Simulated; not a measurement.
# Collinear magnetic orders of GdPd, part 2 of 2

A self-consistent run ends on one state, which hangs on the start. Several orders of GdPd are therefore started and their energies compared.

Plane-wave spin-polarised DFT; first run at PBEsol with U = 6 eV on Gd f; each input names its own settings.

So far. Step 2 (Order 1, typed as ferro ++): The run ends ferromagnetic, with moments up to 7.09 μB.

### Step 3. Order 2, typed as antiferro +− (continued)

Level of this step: PBEsol with U = 6 eV on Gd f; plane-wave spin-polarised DFT, collinear, default PAW files, self-consistent single point.

Site moment by atom:

```tsv
atom	site moment (μB)
Gd1	7.07
Gd2	-7.07
Pd3	0.01
Pd4	-0.01
```

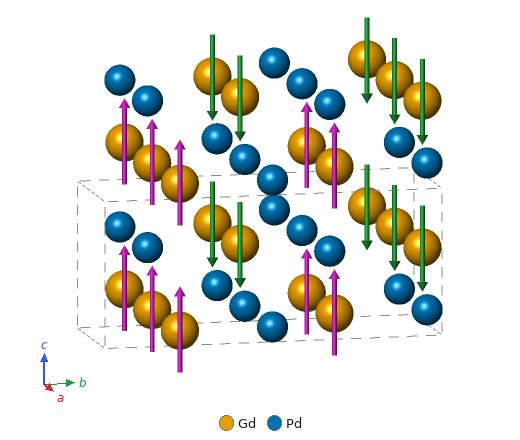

Site moment as arrows, the longest 7.07 μB. Up and down stand for the sign. Arrows give size and sign along the axis of quantisation, drawn up and down the page. The two directions have two colours. 2×1×2 conventional cells are drawn. Some periodic images of atoms are drawn too.

The run ends antiferromagnetic, with moments up to 7.07 μB, 3.47 meV an atom above the first run in free energy.

### Step 4. Start 3: antiferro q=(1/2,1/2,0) +−−+

Wavevectors q are in fractions of the reciprocal vectors of the first cell as typed.

The cell is doubled to 8 atoms to hold this order.

input.yaml

```yaml
crystal:
  lattice:
    - [3.736, -10.55, 0.0]
    - [3.736, 0.0, 0.0]
    - [0.0, 0.0, 4.548]
  atoms:
    - { symbol: Gd, position: [0.36, 0.14, 0.25], spin: 7.0 }
    - { symbol: Gd, position: [0.86, 0.14, 0.25], spin: -7.0 }
    - { symbol: Gd, position: [0.64, 0.86, 0.75], spin: -7.0 }
    - { symbol: Gd, position: [0.14, 0.86, 0.75], spin: 7.0 }
    - { symbol: Pd, position: [0.085, 0.415, 0.25] }
    - { symbol: Pd, position: [0.585, 0.415, 0.25] }
    - { symbol: Pd, position: [0.915, 0.585, 0.75] }
    - { symbol: Pd, position: [0.415, 0.585, 0.75] }
magnetization:
  spin_polarized: true
kpoints:
  mp_grid: { grid: [5, 10, 8] }
hamiltonian:
  xc: pbesol
  hubbard: { sites: [{ species: Gd, l: f, u_eff: 6.0 }] }
scf:
  occupations: { method: fermi_dirac, width: 0.15 }
  lower_state_search: "off"
checkpoint:
  write: ground.run
  compress: false
  write_wavefunctions: false
  write_every: 100000
```

Launch:

```
> dft run input.yaml --threads 2 --pin off --max-ram 5120MiB --backend cpu --events-out ev --progress --plain --runs-dir out
```

Numbers of over 12 decimals in the logs are rounded to 6 here.

Log:

```text
Gd: projections on atomic orbitals take those of the free atom [Kr 4d10] 4f7 5s2 5p6 5d1 6s2, of charge +0.00 (hamiltonian.pseudopotentials.projection_atoms); the dataset's partial waves leave at most 2.5e-4 of an orbital's norm unspanned inside its sphere
[...]
preconditioner: auto → Kerker (q_TF=auto, 2.631 Å⁻¹)  [metal: Δε(μ)=0.008 eV  Ē_g=11.815 eV  σ=0.150 eV  W_gap=0.01  n_scr=56 (ndim 8)  ℏωp=28.3 eV  f_vac=0.000  D(μ)=5.06/eV (n_scr^D=42)]
spin=Collinear: Kerker preconditioning applied to the charge; magnetization (m = ρ↑ − ρ↓) channel mixes plain (no charge-response kernel on spin).
[key lines of the parts left out:]
SCF converged after 14 iterations
Magnetization: -0.0000 μB (72.0000 up, 72.0000 down)
Free energy (F): -64544.785461 eV
Fermi energy:    15.818332 eV
```

The job ended after 8.7 min (2 threads of Arm Neoverse N1, shared host; peak memory 2.6 GiB).

The run was cut off at the time limit after its SCF loop had closed; no result of it is taken.

### Step 5. Start 4: antiferro q=(1/2,1/2,1/2) +−+−

This order needs a doubled cell of 8 atoms.

input.yaml, the sections that differ from step 4:

```yaml
crystal:
  lattice:
    - [3.736, -10.55, 0.0]
    - [3.736, 0.0, 0.0]
    - [1.868, -5.275, 4.548]
  atoms:
    - { symbol: Gd, position: [0.235, 0.14, 0.25], spin: 7.0 }
    - { symbol: Gd, position: [0.735, 0.14, 0.25], spin: -7.0 }
    - { symbol: Gd, position: [0.265, 0.86, 0.75], spin: 7.0 }
    - { symbol: Gd, position: [0.765, 0.86, 0.75], spin: -7.0 }
    - { symbol: Pd, position: [0.96, 0.415, 0.25] }
    - { symbol: Pd, position: [0.46, 0.415, 0.25] }
    - { symbol: Pd, position: [0.54, 0.585, 0.75] }
    - { symbol: Pd, position: [0.04, 0.585, 0.75] }
kpoints:
  mp_grid: { grid: [6, 12, 12] }
# magnetization, hamiltonian, scf, checkpoint: as in step 4
```

Log:

```text
Gd: projections on atomic orbitals take those of the free atom [Kr 4d10] 4f7 5s2 5p6 5d1 6s2, of charge +0.00 (hamiltonian.pseudopotentials.projection_atoms); the dataset's partial waves leave at most 2.5e-4 of an orbital's norm unspanned inside its sphere
Pd: projections on atomic orbitals take those of the free atom [Ar 3d10] 4s2 4p6 4d10, of charge +0.00 (hamiltonian.pseudopotentials.projection_atoms); the dataset's partial waves leave at most 1.0e-5 of an orbital's norm unspanned inside its sphere
[...]
preconditioner: auto → Kerker (q_TF=auto, 2.631 Å⁻¹)  [metal: Δε(μ)=0.000 eV  Ē_g=10.581 eV  σ=0.150 eV  W_gap=0.00  n_scr=50 (ndim 8)  ℏωp=28.3 eV  f_vac=0.000  D(μ)=42.75/eV (n_scr^D=876)]
spin=Collinear: Kerker preconditioning applied to the charge; magnetization (m = ρ↑ − ρ↓) channel mixes plain (no charge-response kernel on spin).
SCF iter   2: F=—  HF=-64692.841255 eV  |F-HF|=—  |Δ(HF+E_count)|=    7.09e1  Δρ=5.13e-1 (↑5.13e-1 ↓5.13e-1)  dr2=1.60e3  dr2_m=3.76e1  M=-0.000 μB ∫|m|=8.312 μB  β_m=0.30  ethr=3.10e-3  ⟨swp⟩=14.4  Hψ=327059  notcnv=0  defer=2252
```

Run time: 8.7 min. Hardware: 2 threads; peak memory 4.8 GiB.

The run was cut off at its time limit.

### Step 6. The states side by side

Lowest of the starts tried; no proof of the ground state. Ranking, by row:

```tsv
typed order	final state	order kept	energy over the lowest (meV an atom)	energy (meV a magnetic atom)	largest moment (μB)	net moment (μB a cell)	atoms
ferro ++	ferromagnetic	yes	0	0	7.093	14.62	4
antiferro +-	antiferromagnetic	yes	3.469	6.939	7.068	0	4
```

### Step 7. Results

| Item | Value |
| --- | --- |
| lowest state found | ferromagnetic (typed ferro ++) |
| largest site moment in that state | 7.09 μB |
| net moment a cell in that state | 14.6 μB |
| next state | antiferromagnetic, 6.94 meV a magnetic atom higher |

What this shows: Of the runs that finished, the ferromagnetic state from the start «ferro ++» lies lowest, with moments up to 7.09 μB, 6.9 meV a magnetic atom below the next, an antiferromagnetic state. The moments on Gd change by no more than 1 % between the orders, so they keep their size. Not in the ranking, since the run did not finish: «antiferro q=(1/2,1/2,0) +−−+» and «antiferro q=(1/2,1/2,1/2) +−+−».

Caveats: Only free energies at a smearing of 0.15 eV are compared; with states at the Fermi level the differences shift at zero width. Only 2 distinct collinear end states were compared; further patterns, canted and longer-period orders are not in the ranking. The cell is a database entry; whether it is the phase that this substance takes at low temperature was not checked, so the results belong to this structure alone. The program's own search for lower states was off in the run that this rests on. The 4f shell is half filled, so it carries no orbital moment to first order.

[Logs and program files are shortened in this print: banners, set-up blocks, solver, clock and traceback lines can be left out without a mark of their own.]

[Logs are printed without paths, hosts, clocks, repeated set-up lines and the standing remarks that a program may print on its own settings, such as how far it seeks lower states.]

[Hosts, paths, dates, database ids (printed as entryN), source tags and the programs' standing remarks are cut or masked in the printed files.]

[Where a cell is said to come from a database of computed structures, the database is the Materials Project.]
